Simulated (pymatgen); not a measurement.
# BaFe₂S₄: powder lines when the lattice is scaled

BaFe₂S₄, tetragonal, space group I4/m (No. 87), a = 7.651 Å and c = 5.086 Å (computed by DFT). Kinematic patterns for Mo Kα₁ radiation (0.7093 Å), computed for this cell and for copies with all axes scaled by −2.0 % and −1.0 %.

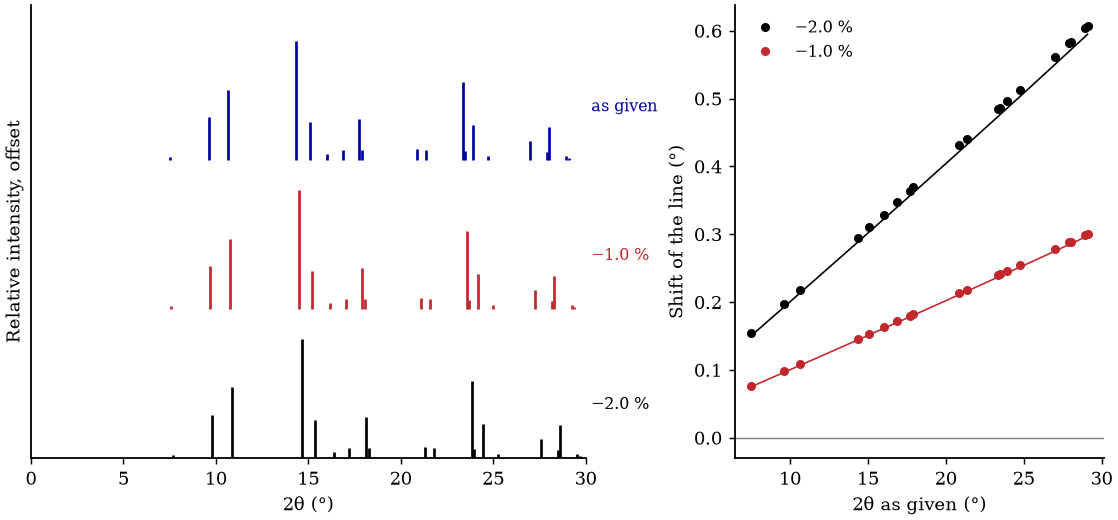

When every axis shrinks by 2.0 %, (110) at 7.52° moves by 0.15° and (303) at 29.10° by 0.61°. Differentiating Bragg's law gives Δ(2θ) = −2 tan θ · Δd/d (the curves on the right), so the same strain shifts lines at high angles most. That's why lattice constants are best taken from them. The structure is taken as given: this run doesn't tell whether it is the form that the compound takes at room conditions.

Wall times of the underlying runs (pymatgen, X-ray powder pattern, BaFe2S4): 3 runs, 1.5 s each, on 1 thread of Arm Neoverse V1, shared host.
